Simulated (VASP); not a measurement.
# CrSBr: the relaxed cell at several levels

Wanted: equilibrium cells of CrSBr at many levels, with their cost. The levels: LDA, PBEsol, r2SCAN, r2SCAN + rVV10, r2SCAN + D4, optB88-vdW and optB86b-vdW. The start is a computed cell from the Materials Project.

Method: LDA, DFT+U (Cr d 4 eV), spin-polarised from a ferromagnetic start; plane waves and PAW (Cr_pv, S, Br), in the first sound run; inputs show where later runs differ, in VASP 6.6.1.

## (1) The structure

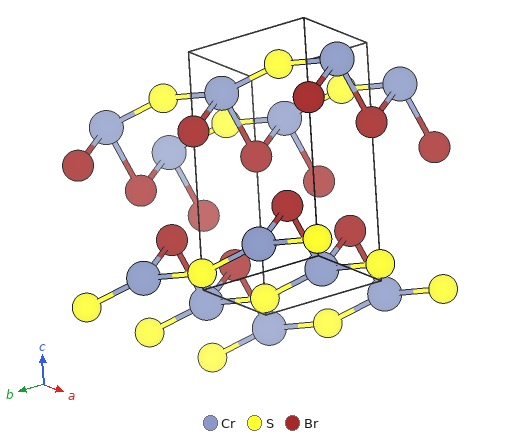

Start, viewed from a free direction; chromium light blue, sulfur yellow, bromine red. 2×2×1 cells are drawn. Some periodic images of atoms are drawn too.

Coordinates:

```cif
data_structure
_symmetry_space_group_name_H-M 'P 1'
_symmetry_Int_Tables_number 1
_cell_length_a 3.5405
_cell_length_b 4.7555
_cell_length_c 8.3940
_cell_angle_alpha 90.000
_cell_angle_beta 90.000
_cell_angle_gamma 90.000
_cell_volume 141.33
loop_
_atom_site_label
_atom_site_type_symbol
_atom_site_fract_x
_atom_site_fract_y
_atom_site_fract_z
_atom_site_occupancy
Cr1 Cr 0.50000 0.00000 0.87874 1
Cr2 Cr 0.00000 0.50000 0.12126 1
S3 S 0.50000 0.50000 0.92950 1
S4 S 0.00000 0.00000 0.07050 1
Br5 Br 0.00000 0.00000 0.66596 1
Br6 Br 0.50000 0.50000 0.33404 1
```

## (2) Magnetic order: ferromagnetic

The properties of a magnet depend on its order, so a few collinear patterns are compared first on the cell as listed, beginning with all moments parallel. LDA, the lowest rung, knows the local density alone. A Hubbard U penalises fractional filling of the localised shell, which semilocal functionals favour.

The input, INCAR:

```
SYSTEM = CrSBr
PREC = Accurate
ENCUT = 400
EDIFF = 1E-06
NELM = 100
ISMEAR = -1
SIGMA = 0.05
LREAL = .FALSE.
ALGO = Normal
GGA = CA
NBANDS = 38
ISPIN = 2
MAGMOM = 3 3 0 0 0 0
LDAU = .TRUE.
LDAUTYPE = 2
LDAUL = 2 -1 -1
LDAUU = 4 0 0
LDAUJ = 0 0 0
LDAUPRINT = 1
LASPH = .TRUE.
LMAXMIX = 4
LORBIT = 11
LWAVE = .FALSE.
LCHARG = .FALSE.
KPAR = 8
ISIF = 2
```

The input, POSCAR:

```
CrSBr
1.0
    3.5404561400      0.0000000000      0.0000000000
    0.0000000000      4.7554718500      0.0000000000
    0.0000000000      0.0000000000      8.3940423500
Cr S Br
2 2 2
Direct
    0.5000000000      0.0000000000      0.8787434000
    0.0000000000      0.5000000000      0.1212566000
    0.5000000000      0.5000000000      0.9295014300
    0.0000000000      0.0000000000      0.0704985700
    0.0000000000      0.0000000000      0.6659578600
    0.5000000000      0.5000000000      0.3340421400
```

The input, KPOINTS:

```
Automatic mesh
0
Gamma
6 5 3
0 0 0
```

The projector-augmented-wave data sets are Cr_pv, S and Br (PBE family, release 64).

Launch:

```sh
$ mpirun -np 8 vasp_std
```

The log of the run:

```text
[banner, memory and clock lines left out]
running    8 mpi-ranks, on    1 nodes
 distrk:  each k-point on    1 cores,    8 groups
 distr:  one band on    1 cores,    1 groups

 POSCAR found type information on POSCAR CrS Br
 POSCAR found :  3 types and       6 ions
|                                                                             |
|           W    W    AA    RRRRR   N    N  II  N    N   GGGG   !!!           |
|           W    W   A  A   R    R  NN   N  II  NN   N  G    G  !!!           |
|           W    W  A    A  R    R  N N  N  II  N N  N  G       !!!           |
|           W WW W  AAAAAA  RRRRR   N  N N  II  N  N N  G  GGG   !            |
|           WW  WW  A    A  R   R   N   NN  II  N   NN  G    G                |
|           W    W  A    A  R    R  N    N  II  N    N   GGGG   !!!           |
|                                                                             |
|     For optimal performance we recommend to set                             |
|       NCORE = 2 up to number-of-cores-per-socket                            |
|     NCORE specifies how many cores store one orbital (NPAR=cpu/NCORE).      |
|     This setting can greatly improve the performance of VASP for DFT.       |
|     The default, NCORE=1 might be grossly inefficient on modern             |
|     multi-core architectures or massively parallel machines. Do your        |
|     Unfortunately you need to use the default for GW and RPA                |
|     calculations (for HF NCORE is supported but not extensively tested      |
|     yet).                                                                   |
|                                                                             |

|                                                                             |
|               ----> ADVICE to this user running VASP <----                  |
|                                                                             |
|     You enforced a specific xc type in the INCAR file but a different       |
|     [... a line on the potential file left out ...]
|     I HOPE YOU KNOW WHAT YOU ARE DOING!                                     |
|                                                                             |

 LDA part: xc-table for (Slater(with rela. corr.)+CA(PZ))
 , standard interpolation
 POSCAR, INCAR and KPOINTS ok, starting setup
 FFT: planning ... GRIDC
 FFT: planning ... GRID_SOFT
 FFT: planning ... GRID
 WAVECAR not read
 entering main loop
       N       E                     dE             d eps       ncg     rms          rms(c)
DAV:   1     0.408814698506E+03    0.40881E+03   -0.21869E+04  4040   0.101E+03
DAV:   2    -0.533435271425E+00   -0.40935E+03   -0.38947E+03  4106   0.295E+02
DAV:   3    -0.341933685106E+02   -0.33660E+02   -0.33218E+02  4336   0.879E+01
DAV:   4    -0.349357522743E+02   -0.74238E+00   -0.74115E+00  4288   0.136E+01
DAV:   5    -0.349570405636E+02   -0.21288E-01   -0.21286E-01  5344   0.209E+00    0.195E+01
DAV:   6    -0.345212696425E+02    0.43577E+00   -0.35977E+01  4238   0.459E+01    0.191E+01
DAV:   7    -0.334590023590E+02    0.10623E+01   -0.96047E+00  4134   0.303E+01    0.743E+00
DAV:   8    -0.335673197251E+02   -0.10832E+00   -0.82358E-01  4188   0.363E+00    0.390E+00
DAV:   9    -0.335639609309E+02    0.33588E-02   -0.12197E-01  4556   0.341E+00    0.991E-01
DAV:  10    -0.335697076799E+02   -0.57467E-02   -0.39295E-02  4226   0.101E+00    0.343E-01
DAV:  11    -0.335705179613E+02   -0.81028E-03   -0.16482E-03  4788   0.250E-01    0.157E-01
DAV:  12    -0.335706223211E+02   -0.10436E-03   -0.37515E-04  4478   0.102E-01    0.826E-02
DAV:  13    -0.335706408992E+02   -0.18578E-04   -0.91465E-05  4574   0.768E-02    0.366E-02
DAV:  14    -0.335706519476E+02   -0.11048E-04   -0.17248E-05  4428   0.203E-02    0.181E-02
DAV:  15    -0.335706532103E+02   -0.12627E-05   -0.38422E-06  3984   0.988E-03    0.866E-03
DAV:  16    -0.335706535392E+02   -0.32890E-06   -0.75752E-07  2490   0.512E-03
   1 F= -.33570654E+02 E0= -.33570642E+02  d E =-.234016E-04  mag=     6.0000
```

The job ended after 13 s (8 MPI ranks of Intel Xeon 6975P-C (Granite Rapids), shared host; peak memory 2.3 GiB; 79 s of CPU time).

The logs omit lines about the potential files and the build; timing stands in the text.

OUTCAR, selected parts (step 2):

```text
ion  position               nearest neighbor table
   1  0.500  0.000  0.879-   4 2.39   4 2.39   3 2.42   3 2.42   5 2.51   5 2.51
   2  0.000  0.500  0.121-   3 2.39   3 2.39   4 2.42   4 2.42   6 2.51   6 2.51
   3  0.500  0.500  0.930-   2 2.39   2 2.39   1 2.42   1 2.42
   4  0.000  0.000  0.070-   1 2.39   1 2.39   2 2.42   2 2.42
   5  0.000  0.000  0.666-   1 2.51   1 2.51
   6  0.500  0.500  0.334-   2 2.51   2 2.51

  LATTYP: Found a simple orthorhombic cell.
 ALAT       =     3.5404561400
 B/A-ratio  =     1.3431805570
 C/A-ratio  =     2.3708929070

 Subroutine GETGRP returns: Found  8 space group operations
 (whereof  4 operations were pure point group operations)

The static configuration has the point symmetry C_2v.
 The point group associated with its full space group is D_2h.

 Found     24 irreducible k-points:

   k-points           NKPTS =     24   k-points in BZ     NKDIM =     24   number of bands    NBANDS=     38

   dimension x,y,z NGX =    24 NGY =   32 NGZ =   56
   dimension x,y,z NGXF=    48 NGYF=   64 NGZF=  112

   ENCUT  =  400.0 eV  29.40 Ry    5.42 a.u.   5.77  7.75 13.69*2*pi/ulx,y,z

   NELECT =      50.0000    total number of electrons

 k-points in reciprocal lattice and weights: Automatic mesh
   0.00000000  0.00000000  0.00000000       0.011
   0.16666667  0.00000000  0.00000000       0.022
   0.33333333  0.00000000  0.00000000       0.022
   0.50000000  0.00000000  0.00000000       0.011
   0.00000000  0.20000000  0.00000000       0.022
   0.16666667  0.20000000  0.00000000       0.044
   0.33333333  0.20000000  0.00000000       0.044
   0.50000000  0.20000000  0.00000000       0.022
   0.00000000  0.40000000  0.00000000       0.022
[...]
0.33333333  0.40000000  0.33333333       0.089
   0.50000000  0.40000000  0.33333333       0.044

atom =   1  type =  1  l = 2

 onsite density matrix

spin component  1

  0.9185  0.0000  0.0000  0.0000  0.0000
  0.0000  0.9144  0.0000  0.0000  0.0000
  0.0000  0.0000  0.7817  0.0000 -0.2327
  0.0000  0.0000  0.0000  0.4280  0.0000
  0.0000  0.0000 -0.2327  0.0000  0.5243

spin component  2

  0.0375  0.0000  0.0000  0.0000  0.0000
  0.0000  0.0384  0.0000  0.0000  0.0000
  0.0000  0.0000  0.0708  0.0000  0.0633
  0.0000  0.0000  0.0000  0.1960  0.0000
  0.0000  0.0000  0.0633  0.0000  0.1530

 occupancies and eigenvectors

  o =  0.0364  v =  0.0000  0.0000  0.0000  0.0000  0.0000  0.0000  0.0000 -0.8787  0.0000  0.4773      0.0000  0.0000  0.0000  0.0000  0.0000  0.0000  0.0000  0.0000  0.0000  0.0000
  o =  0.0375  v =  0.0000  0.0000  0.0000  0.0000  0.0000  1.0000  0.0000  0.0000  0.0000  0.0000      0.0000  0.0000  0.0000  0.0000  0.0000  0.0000  0.0000  0.0000  0.0000  0.0000
  o =  0.0384  v =  0.0000  0.0000  0.0000  0.0000  0.0000  0.0000  1.0000  0.0000  0.0000  0.0000      0.0000  0.0000  0.0000  0.0000  0.0000  0.0000  0.0000  0.0000  0.0000  0.0000
  o =  0.1874  v =  0.0000  0.0000  0.0000  0.0000  0.0000  0.0000  0.0000 -0.4773  0.0000 -0.8787      0.0000  0.0000  0.0000  0.0000  0.0000  0.0000  0.0000  0.0000  0.0000  0.0000
  o =  0.1960  v =  0.0000  0.0000  0.0000  0.0000  0.0000  0.0000  0.0000  0.0000 -1.0000  0.0000      0.0000  0.0000  0.0000  0.0000  0.0000  0.0000  0.0000  0.0000  0.0000  0.0000
  o =  0.3871  v =  0.0000  0.0000 -0.5079  0.0000 -0.8614  0.0000  0.0000  0.0000  0.0000  0.0000      0.0000  0.0000  0.0000  0.0000  0.0000  0.0000  0.0000  0.0000  0.0000  0.0000
  o =  0.4280  v =  0.0000  0.0000  0.0000  1.0000  0.0000  0.0000  0.0000  0.0000  0.0000  0.0000      0.0000  0.0000  0.0000  0.0000  0.0000  0.0000  0.0000  0.0000  0.0000  0.0000
  o =  0.9144  v =  0.0000  1.0000  0.0000  0.0000  0.0000  0.0000  0.0000  0.0000  0.0000  0.0000      0.0000  0.0000  0.0000  0.0000  0.0000  0.0000  0.0000  0.0000  0.0000  0.0000
  o =  0.9185  v =  1.0000  0.0000  0.0000  0.0000  0.0000  0.0000  0.0000  0.0000  0.0000  0.0000      0.0000  0.0000  0.0000  0.0000  0.0000  0.0000  0.0000  0.0000  0.0000  0.0000
  o =  0.9189  v =  0.0000  0.0000 -0.8614  0.0000  0.5079  0.0000  0.0000  0.0000  0.0000  0.0000      0.0000  0.0000  0.0000  0.0000  0.0000  0.0000  0.0000  0.0000  0.0000  0.0000

atom =   2  type =  1  l = 2

 onsite density matrix

spin component  1

spin component  2

 occupancies and eigenvectors

 average (electrostatic) potential at core
       1 -73.3729       2 -73.3729       3 -88.3664       4 -88.3664       5 -62.3932
       6 -62.3932

 E-fermi :   2.6140

 spin component 1
 k-point     1 :       0.0000    0.0000    0.0000
  band No.  band energies     occupation
    ...
     24       0.8443      1.00000
     25       1.5729      1.00000
     26       1.7093      1.00000
     27       2.0529      0.99999
     28       2.2654      0.99906
     29       3.1454      0.00002
     30       3.1683      0.00002
     31       4.4515      0.00000
     32       4.6005      0.00000
     33       7.2356      0.00000
    ...

 k-point     2 :       0.1667    0.0000    0.0000
  band No.  band energies     occupation
    ...
     24       0.7446      1.00000
     25       1.4881      1.00000
     26       1.5614      1.00000
     27       1.6426      1.00000
     28       2.2025      0.99973
     29       3.1690      0.00002
     30       3.2058      0.00001
     31       4.0224      0.00000
     32       4.1394      0.00000
     33       7.8754      0.00000
    ...

 k-point     3 :       0.3333    0.0000    0.0000
  band No.  band energies     occupation
    ...
     24       0.6709      1.00000
     25       1.0334      1.00000
     26       1.0762      1.00000
     27       1.4478      1.00000
     28       1.9615      1.00000
     29       3.0705      0.00011
     30       3.1279      0.00003
     31       4.0443      0.00000
     32       4.2687      0.00000
     33       7.8229      0.00000
    ...

 k-point     4 :       0.5000    0.0000    0.0000
  band No.  band energies     occupation
    ...
     24       0.4863      1.00000
     25       0.8592      1.00000
     26       0.8592      1.00000
     27       1.5212      1.00000
     28       1.5212      1.00000
     29       3.0480      0.00017
     30       3.0480      0.00017
     31       4.3903      0.00000
     32       4.3903      0.00000
     33       7.6847      0.00000
    ...

 k-point     5 :       0.0000    0.2000    0.0000
  band No.  band energies     occupation
    ...
     24       0.8066      1.00000
     25       1.3471      1.00000
     26       1.4156      1.00000
     27       1.7391      1.00000
     28       1.9907      1.00000
     29       3.6527      0.00000
     30       4.3775      0.00000
     31       4.5004      0.00000
     32       4.6473      0.00000
     33       7.7690      0.00000
    ...

 k-point     6 :       0.1667    0.2000    0.0000
  band No.  band energies     occupation
    ...
     24       0.7862      1.00000
     25       1.2721      1.00000
     26       1.2832      1.00000
     27       1.6861      1.00000
     28       1.8063      1.00000
     29       3.6331      0.00000
     30       4.0827      0.00000
     31       4.1636      0.00000
     32       4.4896      0.00000
     33       7.8761      0.00000
    ...

  Total       -2.0719999     -1.6462560     -1.7275367      0.0000000      0.0000000      0.0000000
  in kB      -23.4896375    -18.6631081    -19.5845630      0.0000000      0.0000000      0.0000000
  external PRESSURE =     -20.5791029 kB  Pullay stress =       0.0000000 kB

  energy-cutoff  :      400.00
  volume of cell :      141.33
      direct lattice vectors                 reciprocal lattice vectors
     3.540456140  0.000000000  0.000000000     0.282449481  0.000000000  0.000000000
     0.000000000  4.755471850  0.000000000     0.000000000  0.210284075  0.000000000
     0.000000000  0.000000000  8.394042350     0.000000000  0.000000000  0.119132113

 POSITION                                       TOTAL-FORCE (eV/Angst)
 -----------------------------------------------------------------------------------
      1.77023      0.00000      7.37621         0.000000      0.000000     -0.121443
      0.00000      2.37774      1.01783         0.000000      0.000000      0.121443
      1.77023      2.37774      7.80227         0.000000      0.000000     -0.005929
      0.00000      0.00000      0.59177         0.000000      0.000000      0.005929
      0.00000      0.00000      5.59008         0.000000      0.000000      0.160319
      1.77023      2.37774      2.80396         0.000000      0.000000     -0.160319
 -----------------------------------------------------------------------------------
    total drift:                                0.000000      0.000000      0.000000

  FREE ENERGIE OF THE ION-ELECTRON SYSTEM (eV)
  ---------------------------------------------------
  free  energy   TOTEN  =       -33.5706535392 eV

  energy  without entropy=      -33.5706301377  energy(sigma->0) =      -33.57064184

 total charge
# of ion       s       p       d       tot
------------------------------------------
    1        0.266   6.281   4.037  10.583
    2        0.266   6.281   4.037  10.583
    3        1.321   2.398   0.000   3.718
    4        1.321   2.398   0.000   3.718
    5        1.606   3.212   0.020   4.837
    6        1.606   3.212   0.020   4.837
--------------------------------------------------
tot          6.384  23.781   8.112  38.277

 magnetization (x)
# of ion       s       p       d       tot
------------------------------------------
    1        0.029   0.029   3.063   3.120
    2        0.029   0.029   3.063   3.120
    3       -0.011  -0.163   0.000  -0.174
    4       -0.011  -0.163   0.000  -0.174
    5       -0.000  -0.048   0.004  -0.044
    6       -0.000  -0.048   0.004  -0.044
--------------------------------------------------
tot          0.034  -0.364   6.134   5.804

[... 6 further parts left out ...]
```

The gap is read on the k-mesh alone, so it is an upper bound where the band edges lie off the mesh. The PAW data sets were made with PBE, though LDA sets exist; this is a small mismatch. At this level the cell is under a tension of 2.1 GPa, so at these settings it is away from equilibrium.

A gap read on the k-mesh alone can miss the band edges.

This step gave:

```
SCF cycles                                        : 16
electrons                                         : 50
bands                                             : 38
irreducible k-points                              : 24
symmetry operations                               : 8
free energy (TOTEN)                               : -33.57 eV
Fermi energy                                      : 2.614 eV
pressure                                          : -2.058 GPa
moment of the cell, from the last line of the log : 6 μB
metallic                                          : no
valence top at k                                  : 0, 0, 0
conduction bottom at k                            : 0.5, 0, 0
least direct gap at k                             : 0, 0, 0
gap on the k-mesh                                 : 0.7826 eV
least direct gap on the k-mesh                    : 0.8800 eV
```

Spin moment in the PAW sphere by atom:

```
atom  spin moment in the PAW sphere (μB)
 Cr1                                3.12
 Cr2                                3.12
  S3                               -0.17
  S4                               -0.17
 Br5                               -0.04
 Br6                               -0.04
```

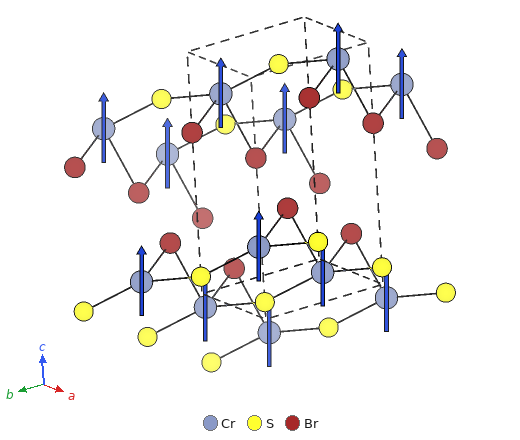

Spin moment in the PAW sphere as arrows, the longest 3.12 μB. Up and down stand for the sign. Arrows give size and sign along the axis of quantisation, drawn up and down the page. 2×2×1 cells are drawn. Some periodic images of atoms are drawn too.

Force by atom:

```
atom  x (eV/Å)  y (eV/Å)  z (eV/Å)   size
 Cr1     0.000     0.000    -0.121  0.121
 Cr2     0.000     0.000     0.121  0.121
  S3     0.000     0.000    -0.006  0.006
  S4     0.000     0.000     0.006  0.006
 Br5     0.000     0.000     0.160  0.160
 Br6     0.000     0.000    -0.160  0.160
```

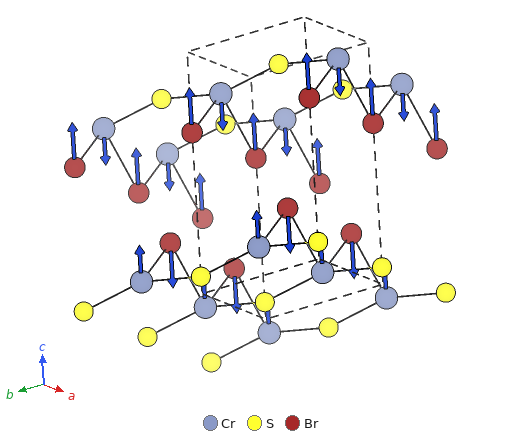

Force as arrows, the longest 0.160 eV/Å. 2×2×1 cells are drawn. Some periodic images of atoms are drawn too.

The run ends ferromagnetic with a largest moment of 3.12 μB, and the mesh shows a gap of 0.78 eV.

[end of part 1 of 9]

[Lines on the potential files, build, host, timing and source positions are cut from VASP's logs without a mark.]

[Logs are printed without paths, hosts, clocks, repeated set-up lines and the standing remarks that a program may print on its own settings, such as how far it seeks lower states.]

[Hosts, paths, dates, database ids (printed as entryN), source tags and the programs' standing remarks are cut or masked in the printed files.]

[A measured line is paired with the nearest computed mode of its activity, which favours agreement.]

[In band tables of VASP the shares of atoms and orbitals are scaled to a sum of 1 inside the atoms' spheres.]
